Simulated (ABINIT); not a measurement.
Two runs on MgO (P6_3mc).

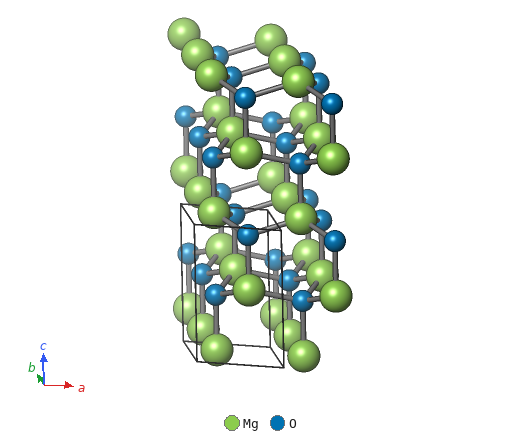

The structure (magnesium green, oxygen blue). 2×3×2 cells are drawn. Some periodic images of atoms are drawn too.

```xyz
4
Lattice="3.3078 0.0000 0.0000 -1.6539 2.8646 0.0000 0.0000 0.0000 4.9829" Properties=species:S:1:pos:R:3 pbc="T T T"
Mg    0.0000    1.9098    0.0108
Mg    1.6539    0.9549    2.5022
O     0.0000    1.9098    2.0053
O     1.6539    0.9549    4.4968
```

The cell and positions are those that the Materials Project relaxed with its own functionals (PBE, PBE+U or r2SCAN), kept fixed. This is not the form that MgO usually takes at ambient conditions.

The first (ABINIT, G0W0 on PBEsol, norm-conserving files, 3×3×4 mesh, 178 bands, screening to 179.6 eV, Godby-Needs plasmon pole) moved the gap on the mesh from 3.36 eV to 5.39 eV.

**Question.** What gap does the second give (ABINIT, G0W0 on PBEsol, norm-conserving files, 3×3×4 mesh, 178 bands, screening to 179.6 eV, contour deformation)?

5.38 eV, that is −0.01 eV from the first. These two treatments agree here; that need not hold for other pole counts or grids.

The 3×3×4 mesh is coarse for this cell, which bears on the long-range parts of exchange and screening.

Measured cost of this study's runs, whether or not they are used above (ABINIT, PBEsol, MgO, 4 atoms, cutoff 38 Ha), all on 4 MPI ranks of Arm Neoverse V2, shared host:

| run | k-mesh | bands | screening cutoff | frequencies | wall time |
| --- | --- | --- | --- | --- | --- |
| SCF | 6×6×4 | – | – | – | 17 s |
| states at fixed density | 3×3×4 | 186 | – | – | 1.7 min |
| screening | 3×3×4 | 178 | 6.6 Ha | plasmon pole | 53 s |
| G0W0 self-energy | 3×3×4 | 178 | 6.6 Ha | plasmon pole | 5.8 min |
| screening | 3×3×4 | 178 | 6.6 Ha | – | 87 s |
| G0W0 self-energy | 3×3×4 | 178 | 6.6 Ha | contour deformation | 3.6 min |

Each time is that of one step. Some steps read the files of earlier runs, which need not all be listed here.

[Paths, hosts, dates, memory and timing lines, banners, echoed tables and standing remarks are left out of the program output.]

[Logs are printed without paths, hosts, clocks, repeated set-up lines and the standing remarks that a program may print on its own settings, such as how far it seeks lower states.]

[Runs of the session that timed out or met a known fault of the program may be left out.]

[Hosts, paths, dates, database ids (printed as entryN), source tags and the programs' standing remarks are cut or masked in the printed files.]

[G0W0 gaps are taken among the corrected bands and points alone; a level outside them can change the order at an edge.]

[Where the unnamed code stands beside ABINIT at settings called matched, ABINIT's density can come from a denser mesh and the files from another edition; pairs whose starting gaps differed by over 0.03 eV were left out, so agreement reads better than it is.]
